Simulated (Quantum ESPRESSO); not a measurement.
Consider BAs, space group F-43m.

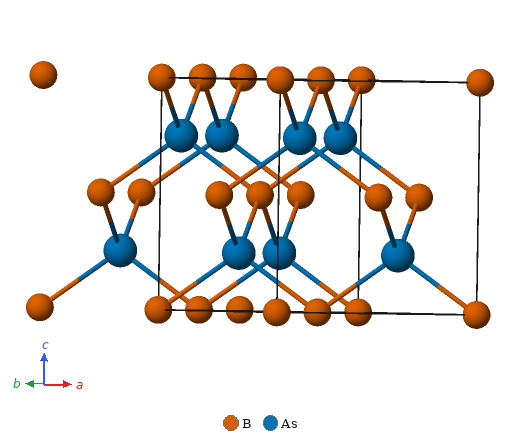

The structure (boron orange, arsenic blue). Bonds to atoms that aren't drawn are left out. 1×2×1 conventional cells are drawn. Some periodic images of atoms are drawn too.

```xyz
2
Lattice="-2.3659 0.0000 2.3659 0.0000 2.3659 2.3659 -2.3659 2.3659 0.0000" Properties=species:S:1:pos:R:3 pbc="T T T"
B     0.0000    0.0000    0.0000
As   -1.1830    1.1830    1.1830
```

Method: DFT LDA, scalar-relativistic, plane waves, PseudoDojo norm-conserving pseudopotentials (Quantum ESPRESSO 7.5). Run with cutoff 88 Ry, 12×12×12 k-mesh, fixed occupations, acoustic sum rule “simple”.

Unit eigenvectors of the mass-weighted matrix after the sum rule; no LO-TO term.

What does the calculation give for the vibrational modes at Γ?

2 atoms give 6 modes, of which three are translations at zero and 3 are optical. In the optical mode the centre of mass rests, so B takes the share M(As)/(M(B) + M(As)) = 87 % of the kinetic energy. The highest mode in this list at Γ lies at 700.6 cm⁻¹.

Modes at Γ, with each element's share of the kinetic energy:

```csv
mode,frequency (cm⁻¹),symmetry,B %,As %
1,0.0,acoustic,13,87
2,0.0,acoustic,13,87
3,0.0,acoustic,13,87
4,700.6,T2,87,13
5,700.6,T2,87,13
6,700.6,T2,87,13
```

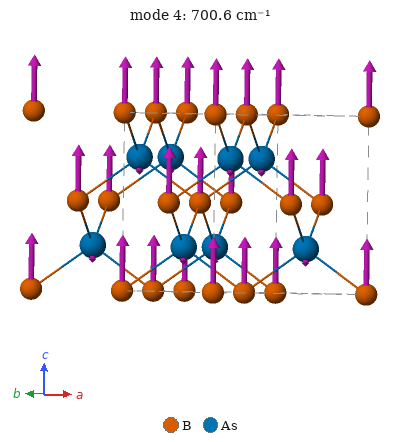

Displacement patterns of mode 4 at Γ; arrows are exaggerated.

Measured cost of this study's runs, whether or not they are used above (LDA, BAs, 2 atoms, k-mesh 12×12×12, cutoff 88 Ry), on shared hosts:

| program | run | hardware | wall time |
| --- | --- | --- | --- |
| Quantum ESPRESSO's pw.x | SCF | 4 MPI ranks of Arm Neoverse V1 | 11 s |
| Quantum ESPRESSO's ph.x | phonons by linear response | 4 MPI ranks of Arm Neoverse V1 | 3.8 min |
| Quantum ESPRESSO's dynmat.x | zone-centre modes, IR and Raman | 1 thread of Arm Neoverse V1 | 0.47 s |

Each time is that of one step. Some steps read the files of earlier runs, which need not all be listed here.

[Host names and launcher messages were left out of these logs when they were recorded.]

[Logs are printed without paths, hosts, clocks, repeated set-up lines and the standing remarks that a program may print on its own settings, such as how far it seeks lower states.]

[Hosts, paths, dates, database ids (printed as entryN), source tags and the programs' standing remarks are cut or masked in the printed files.]
